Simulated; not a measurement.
## Geometry relaxation, with input and output: TiO (part 1 of 2)

- system: TiO (P-62m, 6 atoms in the cell)
- method: DFT r2SCAN, scalar-relativistic, plane waves, PAW, no spin polarisation

The structure derives from a Materials Project entry. It belongs to a series of runs on one base structure; here: relaxed kmesh: [12, 12, 12] Gamma-centred. Figures and captions count atoms from 1; the log counts them from 0 in places.

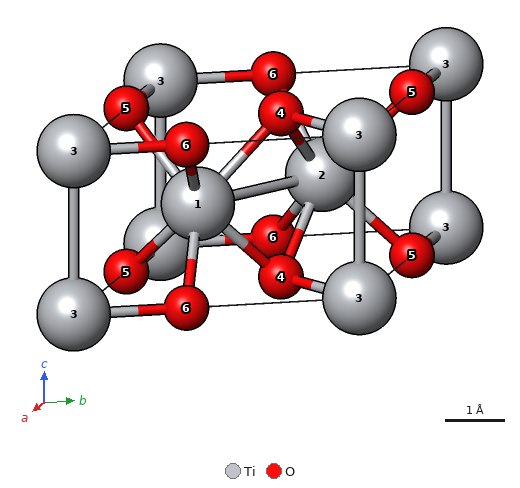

*The starting structure (ball-and-stick view of the cell of the calculation, seen slightly off an axis; atoms are numbered from 1 in the order of the input). An atom can appear more than once, as a periodic image.*

Key numbers

- outcome: converged
- space group (tolerance 0.01 Å): P-62m (189)
- electrons treated: 54
- free energy: −9227.9369 eV
- Fermi energy: 16.198 eV
- gap on the k-point mesh: none (metallic)
- pressure: 0.01 GPa
- final volume: 61.55 Å³
- largest force (length of the vector) at the end: 0.002 eV/Å
- final cell: a = 4.980 Å, b = 4.980 Å, c = 2.865 Å, α = 90.00°, β = 90.00°, γ = 120.00°
- hardware: 1 thread of AMD EPYC (Zen 5), 32 GiB of memory available, shared host
- wall time: 71 s
- peak memory: 0.72 GiB

Input file
```yaml
crystal:
  lattice:
    - [4.989087772, 0.0, 0.0]
    - [-2.494543886, 4.3206767523, 0.0]
    - [0.0, 0.0, 2.87331344]
  atoms:
    - { symbol: Ti, position: [0.6666666667, 0.3333333333, 0.5] }
    - { symbol: Ti, position: [0.3333333333, 0.6666666667, 0.5] }
    - { symbol: Ti, position: [0.0, 0.0, 0.0] }
    - { symbol: O, position: [0.60555924, 0.60555924, 0.0] }
    - { symbol: O, position: [0.39444076, 0.0, 0.0] }
    - { symbol: O, position: [0.0, 0.39444076, 0.0] }
basis:
  ecutwfc: 500
kpoints:
  mp_grid: { grid: [12, 12, 12] }
hamiltonian:
  xc: r2scan
scf:
  occupations: { method: gaussian, width: 0.1 }
output:
  forces: true
  stress: true
  eigenvalues: true
relax:
  adjacent_minimum: "off"
  f_tol: 0.01
  max_steps: 60
  cell: { stress_tol: 0.05 }
```

Launch command:
```bash
dft run input.yaml --threads 1 --pin off --max-ram 2560MiB --backend cpu --events-out ev --progress --plain --runs-dir out
```

The program's output
```
Engine: dft, x86_64-unknown-linux-gnu
Pseudopotentials: kind: paw
Pseudopotential: Ti, paw, valence charge 12, recommended cutoff 500 eV (meta_gga), Ti.paw
Pseudopotential: O, paw, valence charge 6, recommended cutoff 500 eV (meta_gga), O.paw
Functional definition: r2SCAN
  parameter k0 = 0.174
  parameter k1 = 0.065
  parameter a1 = 4.9479
  exchange = r2scan_x(k0 = k0, k1 = k1, a1 = a1)
  correlation = r2scan_c
Crystal: 6 atoms, lattice volume = 61.938 Å³
Basis set: ecut = 500 eV, 1565 PW (Γ), exchange–correlation on 160×160×96 points (64 copies of the dense FFT grid, shifted against one another)
Bands: 33, of which v1, the nominal top of the filled ones, is band 27 counted from 1 (26 counted from 0)
Symmetry: 12 space group operations
Space group: P-62m (ITA 189), of the structure as read, at distance tolerance 4.0e-5 Å
k-points: 133 of 1728 (time reversal used)
Non-local potential: Ti, projectors of the file, l = 0: 3, l = 1: 2, l = 2: 3, l = 3: 1
Non-local potential: O, projectors of the file, l = 0: 2, l = 1: 2, l = 2: 1
PAW form: soft (Blöchl's): semilocal exchange-correlation on the pseudo side does not see the compensation charge
PAW frozen core: Ti, regenerated for the run's functional (the file was generated under x = pbe(κ = 0.804, μ = 0.2195149727645171), c = pbe(β = 0.06672455060314922))
PAW frozen core: O, regenerated for the run's functional (the file was generated under x = pbe(κ = 0.804, μ = 0.2195149727645171), c = pbe(β = 0.06672455060314922))
PAW one-centre angular grid: Ti, 590 points (default); XC on 160 Gauss nodes
PAW one-centre angular grid: O, 302 points (default); XC on 160 Gauss nodes
Initial density: superposition of atomic densities (neutral atoms: chi_scale 0, normalization atom), corrected by the library's trained network
Initial wavefunctions: pseudopotential atomic-orbital guess
Functional: x = r2scan, c = r2scan; τ floored in thin density (d = 2e-4 eV/Å³)
SCF iter   1: F=—  HF=-9227.694560 eV  |F-HF|=—  |Δ(HF+E_count)|=         —  Δρ=2.52e-2  dr2=3.95e-1  dr2_τ=3.29e-1  ethr=1.77e-3  ⟨swp⟩=4.8  Hψ=17046  notcnv=0
preconditioner: auto → Kerker (q_TF=auto, 2.667 Å⁻¹)  [metal: Δε(μ)=0.021 eV  Ē_g=10.856 eV  σ=0.100 eV  W_gap=0.12  n_scr=26 (ndim 8)  ℏωp=25.8 eV  f_vac=0.000  D(μ)=0.63/eV (n_scr^D=0)]
SCF iter   2: F=—  HF=-9227.928501 eV  |F-HF|=—  |Δ(HF+E_count)|=   2.34e-1  Δρ=8.81e-3  dr2=3.38e-2  dr2_τ=7.97e-3  ethr=7.31e-4  ⟨swp⟩=2.9  Hψ=9392  notcnv=0  defer=172
SCF iter   3: F=—  HF=-9227.932127 eV  |F-HF|=—  |Δ(HF+E_count)|=   3.63e-3  Δρ=4.69e-3  dr2=6.91e-3  dr2_τ=8.64e-4  ethr=6.25e-5  ⟨swp⟩=2.0  Hψ=5738  notcnv=0  defer=172
SCF iter   4: F=—  HF=-9227.935451 eV  |F-HF|=—  |Δ(HF+E_count)|=   3.32e-3  Δρ=3.16e-3  dr2=1.12e-2  dr2_τ=4.83e-4  ethr=1.28e-5  ⟨swp⟩=2.0  Hψ=7172  notcnv=0  defer=172
SCF iter   5: F=—  HF=-9227.934940 eV  |F-HF|=—  |Δ(HF+E_count)|=   5.11e-4  Δρ=5.60e-4  dr2=1.97e-4  dr2_τ=8.56e-6  ethr=1.28e-5  ⟨swp⟩=2.0  Hψ=4777  notcnv=0  defer=172
SCF iter   6: F=—  HF=-9227.935006 eV  |F-HF|=—  |Δ(HF+E_count)|=   6.54e-5  Δρ=3.10e-4  dr2=5.73e-5  dr2_τ=3.54e-6  ethr=3.64e-7  ⟨swp⟩=2.0  Hψ=6218  notcnv=0  defer=172
SCF iter   7: F=—  HF=-9227.935005 eV  |F-HF|=—  |Δ(HF+E_count)|=   3.51e-7  Δρ=8.01e-5  dr2=3.85e-6  dr2_τ=3.55e-7  ethr=1.06e-7  ⟨swp⟩=2.0  Hψ=6151  notcnv=0  defer=172
SCF iter   8: F=—  HF=-9227.935007 eV  |F-HF|=—  |Δ(HF+E_count)|=   1.23e-6  Δρ=2.04e-5  dr2=2.86e-7  dr2_τ=1.17e-8  ethr=7.14e-9  ⟨swp⟩=2.0  Hψ=5738  notcnv=0  defer=172
SCF iter   9: F=-9227.935007 eV  HF=-9227.935007 eV  |F-HF|=3.80e-9  |Δ(HF+E_count)|=   7.27e-8  Δρ=5.76e-6  dr2=2.47e-8  dr2_τ=6.35e-10  ethr=1.85e-10  ⟨swp⟩=9.7  Hψ=17467  notcnv=0
SCF 1 converged in 9 iterations: F = -9227.935007 eV  dr2 = 2.47e-8
  greatest PAW one-centre occupation: 1.003 electrons in one spin orbital (limit 2), on the Ti atom at site 0 (counted from 0), in its partial waves of l = 1
relax step   1: F+E_penalty+E_count = -9227.93500676 eV  Δ(F+E_penalty+E_count) = +0.000e0 eV  max|allowed force component| = 3.425e-2 eV/Å  Δτ_max = 0.0000 Å  P = -1.512 GPa  Ω = 61.938 Å³  (9 SCF iters, dr2 threshold 1.00e-7 eV, accepted)
Crystal: 6 atoms, lattice volume = 61.649 Å³
Initial density: handed on by an earlier stage of this run
Initial wavefunctions: those handed on with the density
iter 1 solved again at ethr=4.17e-7 eV; its pass at ethr=3.10e-3 eV (dr2=2.25e-4 eV) is discarded
SCF iter   1: F=—  HF=-9227.935900 eV  |F-HF|=—  |Δ(HF+E_count)|=         —  Δρ=4.33e-4  dr2=2.18e-4  dr2_τ=1.06e-3  ethr=4.17e-7  ⟨swp⟩=2.0  Hψ=23449  notcnv=0
preconditioner: auto → Kerker (q_TF=auto, 2.669 Å⁻¹)  [metal: Δε(μ)=0.049 eV  Ē_g=10.503 eV  σ=0.100 eV  W_gap=0.26  n_scr=26 (ndim 8)  ℏωp=25.9 eV  f_vac=0.000  D(μ)=0.62/eV (n_scr^D=0)]
SCF iter   2: F=—  HF=-9227.937052 eV  |F-HF|=—  |Δ(HF+E_count)|=   1.15e-3  Δρ=3.49e-4  dr2=7.35e-5  dr2_τ=8.72e-6  ethr=4.04e-7  ⟨swp⟩=2.0  Hψ=7594  notcnv=0
SCF iter   3: F=—  HF=-9227.937049 eV  |F-HF|=—  |Δ(HF+E_count)|=   3.07e-6  Δρ=1.57e-4  dr2=1.64e-5  dr2_τ=8.71e-7  ethr=1.36e-7  ⟨swp⟩=2.0  Hψ=4795  notcnv=0
SCF iter   4: F=—  HF=-9227.937052 eV  |F-HF|=—  |Δ(HF+E_count)|=   2.25e-6  Δρ=6.62e-5  dr2=2.82e-6  dr2_τ=2.08e-7  ethr=3.04e-8  ⟨swp⟩=2.0  Hψ=6388  notcnv=0
SCF iter   5: F=—  HF=-9227.937052 eV  |F-HF|=—  |Δ(HF+E_count)|=   9.80e-8  Δρ=3.21e-5  dr2=8.98e-7  dr2_τ=6.65e-8  ethr=5.23e-9  ⟨swp⟩=2.0  Hψ=6062  notcnv=0
SCF iter   6: F=-9227.937051 eV  HF=-9227.937052 eV  |F-HF|=1.38e-7  |Δ(HF+E_count)|=   9.15e-8  Δρ=1.82e-5  dr2=2.31e-7  dr2_τ=1.96e-8  ethr=1.11e-9  ⟨swp⟩=5.4  Hψ=16822  notcnv=0
SCF 2 converged in 6 iterations: F = -9227.937051 eV  dr2 = 2.31e-7
  greatest PAW one-centre occupation: 1.003 electrons in one spin orbital (limit 2), on the Ti atom at site 1 (counted from 0), in its partial waves of l = 1
relax step   2: F+E_penalty+E_count = -9227.93705147 eV  Δ(F+E_penalty+E_count) = -2.045e-3 eV  max|allowed force component| = 1.122e-2 eV/Å  Δτ_max = 0.0007 Å  P = -0.400 GPa  Ω = 61.649 Å³  energy of the carried Pulay correction = +2.463e-4 eV  (6 SCF iters, dr2 threshold 6.00e-7 eV, accepted)
Crystal: 6 atoms, lattice volume = 61.546 Å³
iter 1 solved again at ethr=3.63e-8 eV; its pass at ethr=3.10e-3 eV (dr2=1.96e-5 eV) is discarded
SCF iter   1: F=—  HF=-9227.937127 eV  |F-HF|=—  |Δ(HF+E_count)|=         —  Δρ=1.30e-4  dr2=1.82e-5  dr2_τ=1.38e-4  ethr=3.63e-8  ⟨swp⟩=2.0  Hψ=23427  notcnv=0
preconditioner: auto → Kerker (q_TF=auto, 2.669 Å⁻¹)  [metal: Δε(μ)=0.047 eV  Ē_g=10.513 eV  σ=0.100 eV  W_gap=0.25  n_scr=26 (ndim 8)  ℏωp=25.9 eV  f_vac=0.000  D(μ)=0.62/eV (n_scr^D=0)]
SCF iter   2: F=—  HF=-9227.937274 eV  |F-HF|=—  |Δ(HF+E_count)|=   1.46e-4  Δρ=1.11e-4  dr2=6.59e-6  dr2_τ=7.15e-7  ethr=3.37e-8  ⟨swp⟩=2.0  Hψ=7993  notcnv=0
SCF iter   3: F=—  HF=-9227.937273 eV  |F-HF|=—  |Δ(HF+E_count)|=   1.42e-7  Δρ=5.20e-5  dr2=2.21e-6  dr2_τ=1.20e-7  ethr=1.22e-8  ⟨swp⟩=2.3  Hψ=5787  notcnv=0
SCF iter   4: F=—  HF=-9227.937274 eV  |F-HF|=—  |Δ(HF+E_count)|=   2.21e-7  Δρ=2.29e-5  dr2=4.86e-7  dr2_τ=1.78e-8  ethr=4.09e-9  ⟨swp⟩=3.0  Hψ=6404  notcnv=0
SCF iter   5: F=-9227.937274 eV  HF=-9227.937274 eV  |F-HF|=8.85e-8  |Δ(HF+E_count)|=   6.59e-8  Δρ=1.33e-5  dr2=1.79e-7  dr2_τ=6.80e-9  ethr=7.66e-10  ⟨swp⟩=4.1  Hψ=13455  notcnv=0
SCF 3 converged in 5 iterations: F = -9227.937274 eV  dr2 = 1.79e-7
relax step   3: F+E_penalty+E_count = -9227.93727365 eV  Δ(F+E_penalty+E_count) = -2.222e-4 eV  max|allowed force component| = 1.480e-3 eV/Å  Δτ_max = 0.0003 Å  P = +0.005 GPa  Ω = 61.546 Å³  energy of the carried Pulay correction = +3.347e-4 eV  (5 SCF iters, dr2 threshold 4.13e-7 eV, accepted)
Initial wavefunctions: pseudopotential atomic-orbital guess (no wavefunctions were taken with the density)
iter 1 solved again at ethr=9.23e-9 eV; its pass at ethr=3.10e-3 eV (dr2=4.99e-6 eV) is discarded
SCF iter   1: F=—  HF=-9227.936934 eV  |F-HF|=—  |Δ(HF+E_count)|=         —  Δρ=2.77e-5  dr2=2.17e-7  dr2_τ=2.50e-7  ethr=9.23e-9  ⟨swp⟩=4.2  Hψ=29298  notcnv=0
SCF iter   2: F=—  HF=-9227.936934 eV  |F-HF|=—  |Δ(HF+E_count)|=   3.79e-7  Δρ=1.58e-5  dr2=7.04e-8  dr2_τ=1.87e-8  ethr=4.02e-10  ⟨swp⟩=2.1  Hψ=5559  notcnv=0
SCF iter   3: F=—  HF=-9227.936934 eV  |F-HF|=—  |Δ(HF+E_count)|=   2.19e-8  Δρ=8.62e-6  dr2=4.86e-8  dr2_τ=4.79e-9  ethr=1.30e-10  ⟨swp⟩=2.4  Hψ=6296  notcnv=0
SCF iter   4: F=—  HF=-9227.936934 eV  |F-HF|=—  |Δ(HF+E_count)|=   5.42e-9  Δρ=2.39e-6  dr2=2.30e-9  dr2_τ=3.59e-10  ethr=9.00e-11  ⟨swp⟩=2.1  Hψ=5216  notcnv=0
SCF iter   5: F=—  HF=-9227.936934 eV  |F-HF|=—  |Δ(HF+E_count)|=  6.13e-10  Δρ=1.23e-6  dr2=7.92e-10  dr2_τ=1.26e-10  ethr=4.25e-12  ⟨swp⟩=2.0  Hψ=6383  notcnv=0
SCF iter   6: F=-9227.936934 eV  HF=-9227.936934 eV  |F-HF|=1.09e-11  |Δ(HF+E_count)|=  8.00e-11  Δρ=2.41e-7  dr2=4.00e-11  dr2_τ=6.30e-12  ethr=1.00e-12  ⟨swp⟩=3.0  Hψ=16414  notcnv=0
SCF 4 converged in 6 iterations: F = -9227.936934 eV  dr2 = 4.00e-11
relax step   4: F+E_penalty+E_count = -9227.93693425 eV  Δ(F+E_penalty+E_count) = +3.394e-4 eV  max|allowed force component| = 1.651e-3 eV/Å  Δτ_max = 0.0000 Å  P = +0.006 GPa  Ω = 61.546 Å³  stress off target by 1.75e-2 GPa  SCF on the basis re-selected at this cell (its energy is not comparable with the rows above)  (6 SCF iters)
```

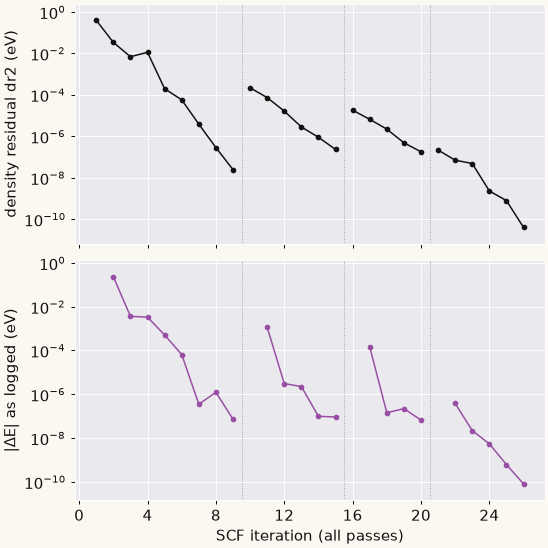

*Convergence of the self-consistent field: density residual dr2 and size of the energy change against the SCF iteration. The dotted lines part the SCF passes of the relaxation: geometry steps, rejected trials and re-solves on a re-selected basis.*

The passes take 9, 6, 5 and 6 iterations.
